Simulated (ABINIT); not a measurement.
## CuCl (R3m): a self-consistent loop beyond G0W0, cycle by cycle

How far does self-consistency move the gap of CuCl (R3m)?

Method: LDA and many-body steps on it, plane waves, in ABINIT 10.8.3.

In doubt: a PseudoDojo file used here is known to give poor structures and forces, which bears on pressures, cells, forces and phonons.

## 1. The starting structure

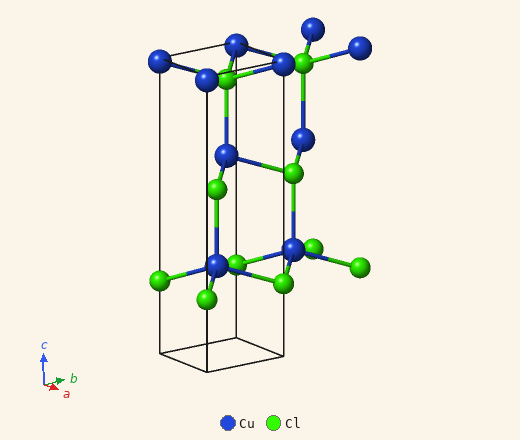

The cell as given, slightly off an axis (copper blue, chlorine green). 1×2×1 cells are drawn. This picture shows the conventional cell, with its axes. Bonds to atoms that aren't drawn are left out. Some periodic images of atoms are drawn too.

The cell and positions are those that the Materials Project relaxed with its own functionals (PBE, PBE+U or r2SCAN), kept fixed. This is not the form that CuCl usually takes at ambient conditions.

## 2. Empty states on the mesh, 4×4×4 mesh, 39 bands

This step: ABINIT 10.8.3; DFT, LDA, plane waves, norm-conserving pseudopotentials.

The sums over transitions need many empty states on a uniform mesh; this step solves for them.

File run.abi:

```
acell 3*1.0 Angstrom
rprim 
  1.917158992637 1.106872260478 3.068559507900
  -1.917158992637 1.106872260478 3.068559507900
  -0.000000000000 -2.213744520957 3.068559507900
ntypat 2
znucl 29 17
natom 2
typat 1 2
xred 
  0.987294000000 0.987294000000 0.987294000000
  0.245706000000 0.245706000000 0.245706000000
pp_dirpath "pseudos"
pseudos "Cu.upf, Cl.upf"
ecut 38
ngkpt 4 4 4
nshiftk 1
shiftk 0 0 0
kptopt 1
chksymbreak 0
iscf -2
irdden 1
istwfk *1
nband 39
nbdbuf 4
tolwfr 1e-09
nstep 60
prtvol 0
indata_prefix "in"
outdata_prefix "out"
tmpdata_prefix "tmp"
```

Command:

```sh
> OMP_NUM_THREADS=1 mpirun -n 8 abinit run.abi > log
```

Numbers of over 12 decimals in the logs are rounded to 6 here.

Log:

```text
.Version 10.8.3 of ABINIT. v10.8.2 released Aug 2026.

 Symmetries : space group R3 m (#160); Bravais hR (rhombohedral)
[... echo of the input left out ...]
== DATASET  1 ==================================================================
-   mpi_nproc: 8, omp_nthreads: 1 (-1 if OMP is not activated)
-    --> not optimal distribution: autoparal keyword recommended in input file <--

--- !DatasetInfo
iteration_state: {dtset: 1, }
dimensions: {natom: 2, nkpt: 13, mband: 39, nsppol: 1, nspinor: 1, nspden: 1, mpw: 2970, }
cutoff_energies: {ecut:  38.0, pawecutdg:  -1.0, }
[...]
0.40356    0.57511    0.57511    0.61255    0.68427    0.68550    0.68550    0.78205
   1.02854    1.02854    1.03572    1.10664    1.10664    1.13330    1.18160    1.18160
   1.31507    1.34529    1.34529    1.54843    1.61253    1.61261    1.71614
 prteigrs : prtvol=0 or 1, do not print more k-points.

== END DATASET(S) ==============================================================
================================================================================

 -outvars: echo values of variables after computation  --------
            nband          39
             nkpt          13
          spgroup         160
 [... the other variables as echoed above ...]

 Calculation completed.
```

The job ended after 6.4 s (8 MPI ranks of Arm Neoverse V1, shared host; peak memory 0.48 GiB; 51 s of CPU time).

This step gave:

| Quantity | Value |
| --- | --- |
| gap | 0.3954 eV |
| k of the valence top | 0, 0, 0 |
| k of the conduction bottom | 0, 0, 0 |
| least direct gap | 0.3954 eV |
| k points computed | 13 |
| lowest point of the top converged band, above the valence top | 31.09 eV |

On this mesh the gap is 0.395 eV.

The density comes from a self-consistent run that is not shown.

## 3. Screening, 4×4×4 mesh, 35 bands, screening to 87.1 eV

The RPA dielectric matrix is built and inverted for each q.

This step: RPA screening on LDA, plane waves, norm-conserving pseudopotentials.

run.abi, as its differences from that of step 2:

```diff
@@ -20,10 +20,11 @@
 chksymbreak 0
-iscf -2
-irdden 1
 istwfk *1
-nband 39
-nbdbuf 4
-tolwfr 1e-09
-nstep 60
-prtvol 0
+occopt 1
+irdwfk 1
+optdriver 3
+nband 35
+ecuteps 3.2
+inclvkb 2
+awtr 1
+symchi 1
 indata_prefix "in"
```

Log:

```text
.Version 10.8.3 of ABINIT. v10.8.2 released Aug 2026.

 Symmetries : space group R3 m (#160); Bravais hR (rhombohedral)
[... echo of the input left out ...]
== DATASET  1 ==================================================================
-   mpi_nproc: 8, omp_nthreads: 1 (-1 if OMP is not activated)

--- !DatasetInfo
iteration_state: {dtset: 1, }
dimensions: {natom: 2, nkpt: 13, mband: 35, nsppol: 1, nspinor: 1, nspden: 1, mpw: 2970, }
cutoff_energies: {ecut:  38.0, pawecutdg:  -1.0, }
electrons: {nelect:   2.60000000E+01, charge:   0.00000000E+00, occopt:   1.00000000E+00, tsmear:   1.00000000E-02, }

 SCREENING: Calculation of the susceptibility and dielectric matrices

 Based on a program developped by R.W. Godby, V. Olevano, G. Onida, and L. Reining.
 Incorporated in ABINIT by V. Olevano, G.-M. Rignanese, and M. Torrent.
.Using double precision arithmetic ; gwpc =  8

[... cell and pseudopotentials left out ...]
--------------------------------------------------------------------------------

 ==== K-mesh for the wavefunctions ====
 Number of points in the irreducible wedge :    13
[... list of points left out ...]
 Together with  6 symmetry operations and time-reversal symmetry
 yields    64 points in the full Brillouin Zone.

 ==== Q-mesh for the screening function ====
 Number of points in the irreducible wedge :    13
[... list of points left out ...]
 Together with  6 symmetry operations and time-reversal symmetry
 yields    64 points in the full Brillouin Zone.

 setmesh: FFT mesh size selected  =    25x   25x   25
          total number of points  =        15625

 vcoul_init : cutoff-mode = AUXILIARY_FUNCTION
 q-points for optical limit:   1
     1)      0.000010    0.000020    0.000030

- screening: taking advantage of time-reversal symmetry
- Maximum band index for partially occupied states nbvw = 13
- Remaining bands to be divided among processors   nbcw = 22
- Number of bands treated by each node ~2

 Number of electrons calculated from density =   26.0000; Expected =   26.0000
 average of density, n =  0.098613
 r_s =    1.3427
 omega_plasma =   30.2917 [eV]

 calculating chi0 at frequencies [eV] :
  1    0.000000E+00    0.000000E+00
  2    0.000000E+00    3.029167E+01

--------------------------------------------------------------------------------
  q-point number  1        q = ( 0.000000, 0.000000, 0.000000) [r.l.u.]
--------------------------------------------------------------------------------
[... chi0 elements left out ...]
 For q-point:  0.000010 0.000020 0.000030
  dielectric constant =  23.8538
  dielectric constant without local fields =  24.2968

  Average fulfillment of the sum rule on Im[epsilon] for q-point    1 :     22.67  [%]
[... wings left out ...]
  q-point number  2        q = ( 0.250000, 0.000000, 0.000000) [r.l.u.]
--------------------------------------------------------------------------------
[... chi0 elements left out ...]
  Average fulfillment of the sum rule on Im[epsilon] for q-point    2 :     33.68  [%]

 [... 11 further q-points ...]
```

Wall time 6.3 s (8 MPI ranks); peak memory 0.99 GiB.

This step gave:

```
ε∞ with local fields, on this mesh, along the program's q direction : 23.85
the same without local fields                                       : 24.30
plasma frequency                                                    : 30.29 eV
plane waves in the screening matrix                                 : 65
```

Local fields lower ε∞ by 2 %. On a Γ-centred mesh this coarse the value itself is usually too large, while a short band sum pulls it down.

## 4. G0W0

The self-energy is evaluated for the states that the input lists, and the levels follow from it, in one-shot runs by the linearised quasiparticle equation.

This step: G0W0 on LDA, plane waves, norm-conserving pseudopotentials.

run.abi, as its differences from that of step 3:

```diff
@@ -23,8 +23,15 @@
 irdwfk 1
-optdriver 3
+optdriver 4
 nband 35
+gwcalctyp 0
+ecutsigx 38
+symsigma 1
+nkptgw 1
+kptgw 
+  0.0000000000 0.0000000000 0.0000000000
+bdgw 
+  12 16
 ecuteps 3.2
-inclvkb 2
-awtr 1
-symchi 1
+irdscr 1
+ppmodel 1
 indata_prefix "in"
```

Log:

```text
.Version 10.8.3 of ABINIT. v10.8.2 released Aug 2026.

 Symmetries : space group R3 m (#160); Bravais hR (rhombohedral)
[... echo of the input left out ...]
== DATASET  1 ==================================================================
-   mpi_nproc: 8, omp_nthreads: 1 (-1 if OMP is not activated)

--- !DatasetInfo
iteration_state: {dtset: 1, }
dimensions: {natom: 2, nkpt: 13, mband: 35, nsppol: 1, nspinor: 1, nspden: 1, mpw: 2970, }
cutoff_energies: {ecut:  38.0, pawecutdg:  -1.0, }
electrons: {nelect:   2.60000000E+01, charge:   0.00000000E+00, occopt:   1.00000000E+00, tsmear:   1.00000000E-02, }

 SIGMA: Calculation of the GW corrections

 Based on a program developped by R.W. Godby, V. Olevano, G. Onida, and L. Reining.
 Incorporated in ABINIT by V. Olevano, G.-M. Rignanese, and M. Torrent.
.Using double precision arithmetic ; gwpc =  8

[... cell and pseudopotentials left out ...]
--------------------------------------------------------------------------------

 ==== K-mesh for the wavefunctions ====
 Number of points in the irreducible wedge :    13
[... list of points left out ...]
 Together with  6 symmetry operations and time-reversal symmetry
 yields    64 points in the full Brillouin Zone.

 ==== Q-mesh for screening function ====
 Number of points in the irreducible wedge :    13
[... list of points left out ...]
 Together with  6 symmetry operations and time-reversal symmetry
 yields    64 points in the full Brillouin Zone.

 vcoul_init : cutoff-mode = AUXILIARY_FUNCTION
 q-points for optical limit:   1
     1)      0.000010    0.000020    0.000030
 setmesh: FFT mesh size selected  =    40x   40x   40
          total number of points  =        64000

 Number of electrons calculated from density =   26.0000; Expected =   26.0000
 average of density, n =  0.098613
 r_s =    1.3427
 omega_plasma =   30.2917 [eV]

 === KS Band Gaps ===
  >>>> For spin  1
   Minimum direct gap =   0.3953 [eV], located at k-point      :   0.0000  0.0000  0.0000
   Fundamental gap    =   0.3953 [eV], Top of valence bands at :   0.0000  0.0000  0.0000
                                       Bottom of conduction at :   0.0000  0.0000  0.0000
 SIGMA fundamental parameters:
 PLASMON POLE MODEL  1
 number of plane-waves for SigmaX                 2921
 number of plane-waves for SigmaC and W             65
 number of plane-waves for wavefunctions          2921
 number of bands                                    35
 number of independent spin polarizations            1
 number of spinorial components                      1
 number of k-points in IBZ                          13
 number of q-points in IBZ                          13
 number of symmetry operations                       6
 number of k-points in BZ                           64
 number of q-points in BZ                           64
 number of frequencies for dSigma/dE                 9
 frequency step for dSigma/dE [eV]                0.25
 number of omega for Sigma on real axis              0
 max omega for Sigma on real axis  [eV]           0.00
 zcut for avoiding poles [eV]                     0.10

 EPSILON^-1 parameters (SCR file):
 dimension of the eps^-1 matrix on file             65
 dimension of the eps^-1 matrix used                65
 number of plane-waves for wavefunctions          2921
 number of bands                                    35
 number of q-points in IBZ                          13
 number of frequencies                               2
 number of real frequencies                          1
 number of imag frequencies                          1

 matrix elements of self-energy operator (all in [eV])

 Perturbative Calculation

--- !SelfEnergy_ee
iteration_state: {dtset: 1, }
kpoint     : [   0.000,    0.000,    0.000, ]
spin       : 1
KS_gap     :    0.395
QP_gap     :    1.748
Delta_QP_KS:    1.352
data: !SigmaeeData |
     Band     E0 <VxcDFT>   SigX SigC(E0)      Z dSigC/dE  Sig(E)    E-E0       E
       12   4.199 -28.327 -35.313   6.358   0.737  -0.357 -28.790  -0.462   3.736
       13   4.199 -28.327 -35.313   6.358   0.737  -0.357 -28.790  -0.462   3.736
       14   4.594 -11.479  -6.850  -3.526   0.808  -0.238 -10.589   0.890   5.484
       15  10.662 -11.649  -6.002  -3.928   0.806  -0.241 -10.264   1.385  12.048
       16  10.662 -11.649  -6.002  -3.928   0.806  -0.241 -10.264   1.385  12.048

== END DATASET(S) ==============================================================
================================================================================

 -outvars: echo values of variables after computation  --------
           etotal      0.0000000000E+00
            nband          35
             nkpt          13
          spgroup         160
 [... the other variables as echoed above ...]

 Calculation completed.
```

Elapsed: 2.6 s, on 8 MPI ranks; peak memory 0.13 GiB.

Numbers from this step:

```
G0W0 gap on the points computed              : 1.748 eV
starting gap on the mesh                     : 0.3954 eV
k of the valence top                         : 0, 0, 0
k of the conduction bottom                   : 0, 0, 0
Z at the valence top                         : 0.737
Z at the conduction bottom                   : 0.808
least direct G0W0 gap on the computed points : 1.748 eV
```

The gap on the mesh goes from 0.40 eV to 1.75 eV, a correction of +1.35 eV.

## 5. QSGW, cycle 1

This step: QSGW on LDA, plane waves, norm-conserving pseudopotentials.

run.abi, as its differences from that of step 4:

```diff
@@ -25,10 +25,34 @@
 nband 35
-gwcalctyp 0
+gwcalctyp 28
 ecutsigx 38
-symsigma 1
-nkptgw 1
+symsigma 0
+nkptgw 13
 kptgw 
   0.0000000000 0.0000000000 0.0000000000
+  0.2500000000 0.0000000000 0.0000000000
+  0.5000000000 0.0000000000 0.0000000000
+  0.2500000000 0.2500000000 0.0000000000
+  0.5000000000 0.2500000000 0.0000000000
+  -0.2500000000 0.2500000000 0.0000000000
+  0.5000000000 0.5000000000 0.0000000000
+  0.2500000000 0.2500000000 0.2500000000
+  0.5000000000 0.2500000000 0.2500000000
+  -0.2500000000 0.2500000000 0.2500000000
+  0.5000000000 0.5000000000 0.2500000000
+  -0.2500000000 0.5000000000 0.2500000000
+  0.5000000000 0.5000000000 0.5000000000
 bdgw 
-  12 16
+  6 20
+  6 20
+  6 20
+  6 20
+  6 20
+  6 20
+  6 20
+  6 20
+  6 20
+  6 20
+  6 20
+  6 20
+  6 20
 ecuteps 3.2
@@ -36,2 +60,3 @@
 ppmodel 1
+rhoqpmix 0.3
 indata_prefix "in"
```

Log:

```text
.Version 10.8.3 of ABINIT. v10.8.2 released Aug 2026.

 Symmetries : space group R3 m (#160); Bravais hR (rhombohedral)
[... echo of the input left out ...]
== DATASET  1 ==================================================================
-   mpi_nproc: 8, omp_nthreads: 1 (-1 if OMP is not activated)

--- !DatasetInfo
iteration_state: {dtset: 1, }
dimensions: {natom: 2, nkpt: 13, mband: 35, nsppol: 1, nspinor: 1, nspden: 1, mpw: 2970, }
cutoff_energies: {ecut:  38.0, pawecutdg:  -1.0, }
electrons: {nelect:   2.60000000E+01, charge:   0.00000000E+00, occopt:   1.00000000E+00, tsmear:   1.00000000E-02, }

 SIGMA: Calculation of the GW corrections

 Based on a program developped by R.W. Godby, V. Olevano, G. Onida, and L. Reining.
 Incorporated in ABINIT by V. Olevano, G.-M. Rignanese, and M. Torrent.
.Using double precision arithmetic ; gwpc =  8

[... cell and pseudopotentials left out ...]
--------------------------------------------------------------------------------

 ==== K-mesh for the wavefunctions ====
 Number of points in the irreducible wedge :    13
[... list of points left out ...]
 Together with  6 symmetry operations and time-reversal symmetry
 yields    64 points in the full Brillouin Zone.

 ==== Q-mesh for screening function ====
 Number of points in the irreducible wedge :    13
[... list of points left out ...]
 Together with  6 symmetry operations and time-reversal symmetry
 yields    64 points in the full Brillouin Zone.

 vcoul_init : cutoff-mode = AUXILIARY_FUNCTION
 q-points for optical limit:   1
     1)      0.000010    0.000020    0.000030
 setmesh: FFT mesh size selected  =    40x   40x   40
          total number of points  =        64000

 Number of electrons calculated from density =   26.0000; Expected =   26.0000
[...]
spin       : 1
KS_gap     :    5.783
QP_gap     :    7.641
Delta_QP_KS:    1.858
data: !SigmaeeData |
     Band     E_DFT   <VxcDFT>   E(N-1)  <Hhartree>   SigX  SigC[E(N-1)]    Z     dSigC/dE  Sig[E(N)]  DeltaE  E(N)_pert E(N)_diago
[...]
--- !SelfEnergy_ee
iteration_state: {dtset: 1, }
kpoint     : [   0.500,    0.500,    0.500, ]
spin       : 1
KS_gap     :    3.141
QP_gap     :    5.296
Delta_QP_KS:    2.156
data: !SigmaeeData |
     Band     E_DFT   <VxcDFT>   E(N-1)  <Hhartree>   SigX  SigC[E(N-1)]    Z     dSigC/dE  Sig[E(N)]  DeltaE  E(N)_pert E(N)_diago
[...]
19    16.884   -13.300    16.884    30.184    -6.462    -4.610     1.000     0.000   -11.072     2.228    19.112    19.121
       20    16.884   -13.300    16.884    30.184    -6.462    -4.610     1.000     0.000   -11.072     2.228    19.112    19.121

 New Fermi energy :        1.700451E-01 Ha ,    4.627163E+00 eV

 === QP Band Gaps ===
  >>>> For spin  1
   Minimum direct gap =   2.1128 [eV], located at k-point      :   0.0000  0.0000  0.0000
   Fundamental gap    =   2.1128 [eV], Top of valence bands at :   0.0000  0.0000  0.0000
                                       Bottom of conduction at :   0.0000  0.0000  0.0000

 writing QP data on file : out_QPS

 Convergence of QP corrections
 >>>>> For spin  1 <<<<<
.  kptgw no:  1; Maximum DeltaE = (   1.102   0.000) for band index: 14
.  kptgw no:  2; Maximum DeltaE = (   1.244  -0.000) for band index: 14
.  kptgw no:  3; Maximum DeltaE = (   1.149  -0.000) for band index: 15
[...]
.  kptgw no: 12; Maximum DeltaE = (   1.101  -0.000) for band index: 14
.  kptgw no: 13; Maximum DeltaE = (   1.113  -0.000) for band index: 15

== END DATASET(S) ==============================================================
================================================================================

 -outvars: echo values of variables after computation  --------
           etotal      0.0000000000E+00
            nband          35
             nkpt          13
          spgroup         160
 [... the other variables as echoed above ...]

 Calculation completed.
```

Run time: 40 s. Hardware: 8 MPI ranks; peak memory 2.4 GiB.

Numbers from this step:

| Item | Value |
| --- | --- |
| quasiparticle gap on the mesh | 2.113 eV |
| gap of the density functional on the mesh | 0.3954 eV |
| k of the valence top | 0, 0, 0 |
| k of the conduction bottom | 0, 0, 0 |
| Z at the valence top | 1 |
| Z at the conduction bottom | 1 |
| least direct quasiparticle gap on the computed points | 2.113 eV |

Against G0W0 in ABINIT (4×4×4 mesh, 35 bands, screening to 87.1 eV, Godby-Needs plasmon pole), the gap moves by +0.365 eV.

(Part 1 of 5 ends here.)

[Paths, hosts, dates, memory and timing lines, banners, echoed tables and standing remarks are left out of the program output.]

[Logs are printed without paths, hosts, clocks, repeated set-up lines and the standing remarks that a program may print on its own settings, such as how far it seeks lower states.]

[Runs of the session that timed out or met a known fault of the program may be left out.]

[Hosts, paths, dates, database ids (printed as entryN), source tags and the programs' standing remarks are cut or masked in the printed files.]

[G0W0 gaps are taken among the corrected bands and points alone; a level outside them can change the order at an edge.]

[Where the unnamed code stands beside ABINIT at settings called matched, ABINIT's density can come from a denser mesh and the files from another edition; pairs whose starting gaps differed by over 0.03 eV were left out, so agreement reads better than it is.]
